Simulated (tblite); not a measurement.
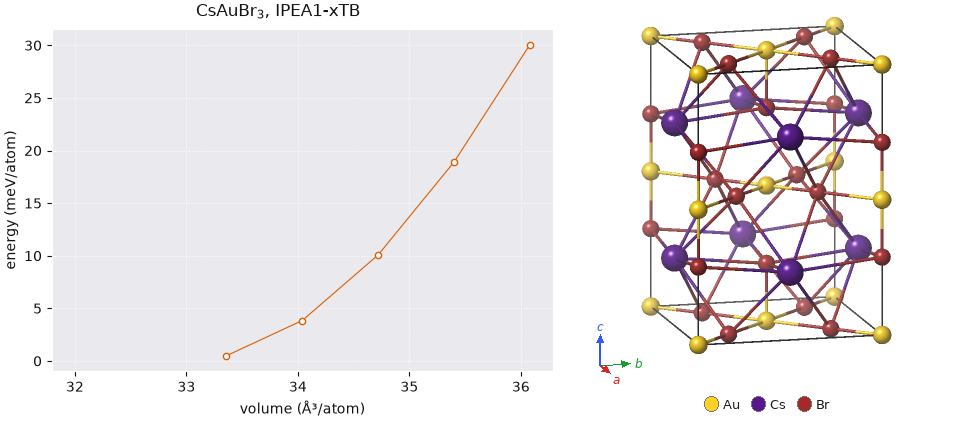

The plot gives the computed energy against volume for CsAuBr₃, space group I4/mmm (No. 139). The conventional cell is drawn beside the plot.

Starting cell:
```
Au Cs Br
1.0
    -3.87960    3.87960    5.65395
     3.87960   -3.87960    5.65395
     3.87960    3.87960   -5.65395
Au Cs Br
2 2 6
Direct
  0.50000 0.50000 0.00000
  0.00000 0.00000 0.00000
  0.25000 0.75000 0.50000
  0.75000 0.25000 0.50000
  0.28780 0.28780 0.00000
  0.71220 0.71220 0.00000
  0.77800 0.22200 0.00000
  0.77800 0.77800 0.55600
  0.22200 0.77800 0.00000
  0.22200 0.22200 0.44400
```

How it was computed, with tblite 0.8.0: tight-binding or semiempirical theory, no spin polarisation; energies at scaled volumes of the given cell, shape and fractions fixed, counted from the fit's minimum, third-order Birch-Murnaghan fit. Level: IPEA1-xTB.

| setting | value |
| --- | --- |
| k mesh | 1×1×1 |
| occupations | Fermi–Dirac |
| smearing width | 0.05 eV |
| potentials | the method's own minimal valence basis |
| program settings | supercell 1,1,2, atoms in supercell 20 |

The points at volume 32.00 Å³/atom and 32.68 Å³/atom are left out of the plot. What values does the calculation give there?

```json
{"volume (Å³/atom)": "32.00", "energy (meV/atom)": "3.80"}
{"volume (Å³/atom)": "32.68", "energy (meV/atom)": "0.36"}
```

Caveats: gamma point supercell; settings unsound, not the property of this crystal; spin-orbit coupling left out, heavy elements; shape and atomic fractions are frozen while scaling, which makes layered, chain and framework solids too stiff.

Timing: the tblite run behind this needed 4.9 s on one thread of Arm Neoverse V1. The host was shared with other jobs, which can slow a run.
